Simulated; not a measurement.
Here is a crystal structure:

```
C
1.0
     2.47925    0.00000    0.00000
    -1.23963    2.14709    0.00000
     0.00000    0.00000   21.94400
C
12
Direct
  0.00000 0.00000 0.91898
  0.33333 0.66667 0.91898
  0.00000 0.00000 0.74769
  0.33333 0.66667 0.74769
  0.66667 0.33333 0.25231
  0.00000 0.00000 0.25231
  0.66667 0.33333 0.08102
  0.00000 0.00000 0.08102
  0.33333 0.66667 0.58565
  0.66667 0.33333 0.58564
  0.33333 0.66667 0.41436
  0.66667 0.33333 0.41435
```

Say what kind of structure these coordinates give.

Answer. The element is carbon. It belongs to space group R-3m (No. 166) and has a rhombohedral (trigonal R) lattice. The cell holds twelve atoms. C is coordinated by three C in a trigonal planar arrangement at 1.43 Å. The bonds build C layers parallel to (001).

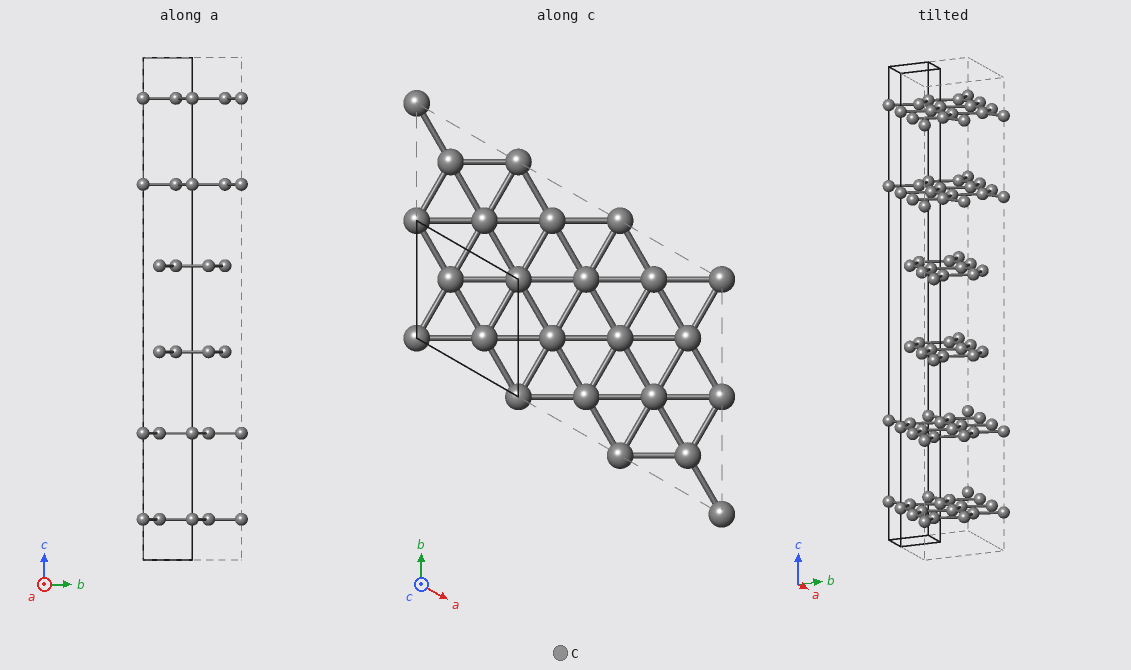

Drawn in the ball-and-stick manner and seen along the a axis, along the c axis and slightly off an axis. The solid box is one conventional unit cell, and 3×2×1 cells are shown. Colours: carbon grey.

It goes back to a structure listed in the Materials Project. Earlier steps of the study may have refined or changed the cell and positions. It was set up as input for a calculation with the program.

Timing: the run behind this (4 atoms in its input) was stopped at its time limit after 12 min of wall time on one thread of Intel Xeon Platinum 8375C (Ice Lake), with a peak memory of 0.83 GiB. The host was shared, so the time is rough. The program was a development build.
